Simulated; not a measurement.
# Si₂H₆ (singlet): B2PLYP, PBE-QIDH, RKS PBE0 over a scan of the distance Si1–H5 along a hydrogen transfer, cc-pVDZ, part 3 of 3

Gaussian basis; cc-pVDZ, all electrons in the functionals, frozen cores in the correlation of double hybrids and RPA.

### 25 RKS PBE0, 1.699 Å

in.yaml

```yaml
crystal:
  periodic: [false, false, false]
  atoms:
    - {symbol: Si, position_ang: [-1.619364, 0.028327, 0.000000]}
    - {symbol: H, position_ang: [-2.114236, 1.428035, 0.000001]}
    - {symbol: H, position_ang: [-2.114235, -0.671527, 1.212183]}
    - {symbol: H, position_ang: [-2.114236, -0.671527, -1.212182]}
    - {symbol: H, position_ang: [0.079636, 0.028327, 0.000000]}
    - {symbol: Si, position_ang: [1.679636, 0.028327, 0.000000]}
    - {symbol: H, position_ang: [2.291817, -0.845957, 1.090012]}
    - {symbol: H, position_ang: [2.291816, -0.845957, -1.090013]}
basis:
  gaussian: {orbitals: cc-pVDZ}
hamiltonian: {xc: {name: PBE0}}
```

Launch:

```bash
> dft run in.yaml --threads 1 --pin off --events-out ev --progress --plain --max-ram 2393MiB
```

Output, cut to the lines that bear on the results:

```text
Functional definition: PBE0
  name "PBE0"
  cite "Adamo & Barone, J. Chem. Phys. 110, 6158 (1999) doi:10.1063/1.478522"
  cite "Perdew, Burke & Ernzerhof, Phys. Rev. Lett. 77, 3865 (1996) doi:10.1103/PhysRevLett.77.3865"
  parent pbe
[...]
623 factors; integrals over basis functions are off by at most 1.2e-3 eV
[...]
mean field -15842.58447416 eV, -582.2042409360 hartree, gradient 1.2e-5 eV, S^2 0.000000; 0 other end points of the search recorded, 0 dependent functions left out
reference -15842.58450342 eV, -582.2042420111 hartree; 17, 17 occupied and 49, 49 virtual orbitals, 623 factors
Total energy: -15842.58450342 eV, -582.2042420111 hartree
```

It took 2.5 s on 1 thread of AMD EPYC 7R43, shared host.

From 1.485 Å: +17.2 kJ/mol.

### 26 RKS PBE0, 1.752 Å

in.yaml

```yaml
crystal:
  periodic: [false, false, false]
  atoms:
    - {symbol: Si, position_ang: [-1.620223, 0.028327, 0.000000]}
    - {symbol: H, position_ang: [-2.115095, 1.428035, 0.000001]}
    - {symbol: H, position_ang: [-2.115094, -0.671527, 1.212183]}
    - {symbol: H, position_ang: [-2.115094, -0.671527, -1.212182]}
    - {symbol: H, position_ang: [0.131777, 0.028327, 0.000000]}
    - {symbol: Si, position_ang: [1.678777, 0.028327, 0.000000]}
    - {symbol: H, position_ang: [2.290958, -0.845957, 1.090012]}
    - {symbol: H, position_ang: [2.290957, -0.845957, -1.090013]}
basis:
  gaussian: {orbitals: cc-pVDZ}
hamiltonian: {xc: {name: PBE0}}
```

Same command.

Output, cut to the lines that bear on the results:

```text
Functional definition: PBE0
  name "PBE0"
  cite "Adamo & Barone, J. Chem. Phys. 110, 6158 (1999) doi:10.1063/1.478522"
  cite "Perdew, Burke & Ernzerhof, Phys. Rev. Lett. 77, 3865 (1996) doi:10.1103/PhysRevLett.77.3865"
  parent pbe
[...]
623 factors; integrals over basis functions are off by at most 1.2e-3 eV
[...]
mean field -15842.45831797 eV, -582.1996047816 hartree, gradient 1.2e-5 eV, S^2 0.000000; 0 other end points of the search recorded, 0 dependent functions left out
reference -15842.45834723 eV, -582.1996058567 hartree; 17, 17 occupied and 49, 49 virtual orbitals, 623 factors
Total energy: -15842.45834723 eV, -582.1996058567 hartree
```

Wall time 3.1 s (1 thread of AMD EPYC 7R43, shared host).

From 1.485 Å: +29.4 kJ/mol.

### 27 RKS PBE0, 1.806 Å

in.yaml

```yaml
crystal:
  periodic: [false, false, false]
  atoms:
    - {symbol: Si, position_ang: [-1.621097, 0.028327, 0.000000]}
    - {symbol: H, position_ang: [-2.115969, 1.428035, 0.000001]}
    - {symbol: H, position_ang: [-2.115968, -0.671527, 1.212183]}
    - {symbol: H, position_ang: [-2.115969, -0.671527, -1.212182]}
    - {symbol: H, position_ang: [0.184903, 0.028327, 0.000000]}
    - {symbol: Si, position_ang: [1.677903, 0.028327, 0.000000]}
    - {symbol: H, position_ang: [2.290083, -0.845957, 1.090012]}
    - {symbol: H, position_ang: [2.290083, -0.845957, -1.090013]}
basis:
  gaussian: {orbitals: cc-pVDZ}
hamiltonian: {xc: {name: PBE0}}
```

Launched as before.

Output, cut to the lines that bear on the results:

```text
Functional definition: PBE0
  name "PBE0"
  cite "Adamo & Barone, J. Chem. Phys. 110, 6158 (1999) doi:10.1063/1.478522"
  cite "Perdew, Burke & Ernzerhof, Phys. Rev. Lett. 77, 3865 (1996) doi:10.1103/PhysRevLett.77.3865"
  parent pbe
[...]
622 factors; integrals over basis functions are off by at most 1.3e-3 eV
[...]
mean field -15842.29457245 eV, -582.1935872445 hartree, gradient 1.3e-5 eV, S^2 0.000000; 0 other end points of the search recorded, 0 dependent functions left out
reference -15842.29460171 eV, -582.1935883198 hartree; 17, 17 occupied and 49, 49 virtual orbitals, 622 factors
Total energy: -15842.29460171 eV, -582.1935883198 hartree
```

Run time: 1.8 s. Hardware: 1 thread of AMD EPYC 7R43, shared host.

From 1.485 Å: +45.2 kJ/mol.

### 28 RKS PBE0, 1.859 Å

in.yaml

```yaml
crystal:
  periodic: [false, false, false]
  atoms:
    - {symbol: Si, position_ang: [-1.621956, 0.028327, 0.000000]}
    - {symbol: H, position_ang: [-2.116828, 1.428035, 0.000001]}
    - {symbol: H, position_ang: [-2.116827, -0.671527, 1.212183]}
    - {symbol: H, position_ang: [-2.116828, -0.671527, -1.212182]}
    - {symbol: H, position_ang: [0.237044, 0.028327, 0.000000]}
    - {symbol: Si, position_ang: [1.677044, 0.028327, 0.000000]}
    - {symbol: H, position_ang: [2.289225, -0.845957, 1.090012]}
    - {symbol: H, position_ang: [2.289224, -0.845957, -1.090013]}
basis:
  gaussian: {orbitals: cc-pVDZ}
hamiltonian: {xc: {name: PBE0}}
```

The command is unchanged.

Output, cut to the lines that bear on the results:

```text
Functional definition: PBE0
  name "PBE0"
  cite "Adamo & Barone, J. Chem. Phys. 110, 6158 (1999) doi:10.1063/1.478522"
  cite "Perdew, Burke & Ernzerhof, Phys. Rev. Lett. 77, 3865 (1996) doi:10.1103/PhysRevLett.77.3865"
  parent pbe
[...]
622 factors; integrals over basis functions are off by at most 1.3e-3 eV
[...]
mean field -15842.09279693 eV, -582.1861721312 hartree, gradient 1.6e-5 eV, S^2 0.000000; 0 other end points of the search recorded, 0 dependent functions left out
reference -15842.09282620 eV, -582.1861732066 hartree; 17, 17 occupied and 49, 49 virtual orbitals, 622 factors
Total energy: -15842.09282620 eV, -582.1861732066 hartree
```

Wall time 2.4 s (1 thread of AMD EPYC 7R43, shared host).

From 1.485 Å: +64.7 kJ/mol.

### 29 Against the wave-function levels

No level is safe as a reference over these points; UCCSD(T) serves as a yardstick only. It comes from earlier runs at the same points. Energies in kJ/mol, counted from 1.485 Å; blanks weren't run or aren't comparable.

```csv
level,1.381 Å,1.485 Å,1.538 Å,1.592 Å,1.645 Å,1.699 Å,1.752 Å,1.806 Å,1.859 Å
UCCSD(T),11.7,0.0,1.3,6.4,14.3,27.1,41.2,58.3,77.7
B2PLYP,13.2,0.0,0.6,5.0,12.3,24.0,39.4,56.6,75.1
PBE-QIDH,13.2,0.0,0.9,6.6,16.3,28.8,42.7,58.2,74.7
RKS PBE0,16.8,0.0,-1.1,1.8,7.9,17.2,29.4,45.2,64.7
```

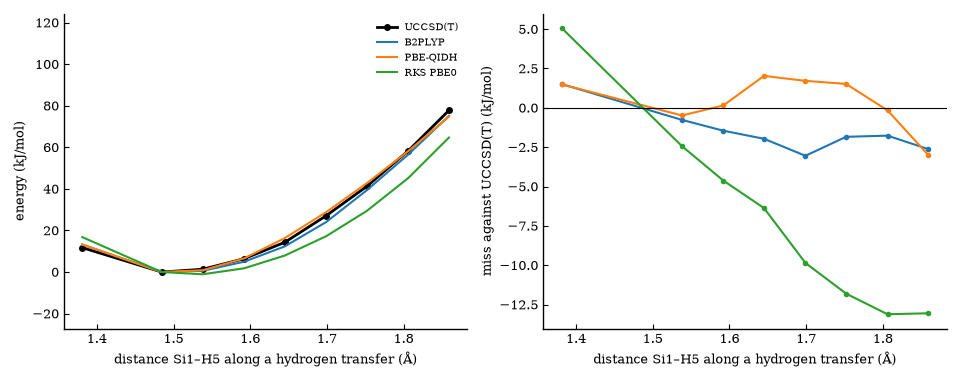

Left: the curves (the axis may cut off levels that run far away). Right: misses against UCCSD(T), in the same colours.

Largest miss and mean time a point (UCCSD(T) took 26 s a point; shared hosts):

| level | largest miss (kJ/mol) | where | time a point |
| --- | --- | --- | --- |
| B2PLYP | -3.0 | 1.699 Å | 8 s |
| PBE-QIDH | -3.0 | 1.859 Å | 11 s |
| RKS PBE0 | -13.1 | 1.806 Å | 2.5 s |

### 30 What came out

This closing draws on all 3 parts.

```
                  quantity                   value
span of the UCCSD(T) curve             77.7 kJ/mol
      largest miss, B2PLYP   -3.0 kJ/mol (1.699 Å)
    largest miss, PBE-QIDH   -3.0 kJ/mol (1.859 Å)
    largest miss, RKS PBE0  -13.1 kJ/mol (1.806 Å)
```

In words: Of the functionals, B2PLYP and PBE-QIDH keep the smallest largest miss at the points compared (at most 3.0 kJ/mol) and RKS PBE0 strays most (13.1 kJ/mol, at 1.806 Å). B2PLYP, PBE-QIDH clearly break the spin symmetry at some points (⟨S²⟩ up to 0.64 above the pure value), so energy there is bought with a mixed spin. Functionals and the yardstick converge differently with the basis, so part of each miss in cc-pVDZ is the basis. The yardstick itself may be off where one determinant is a poor start.
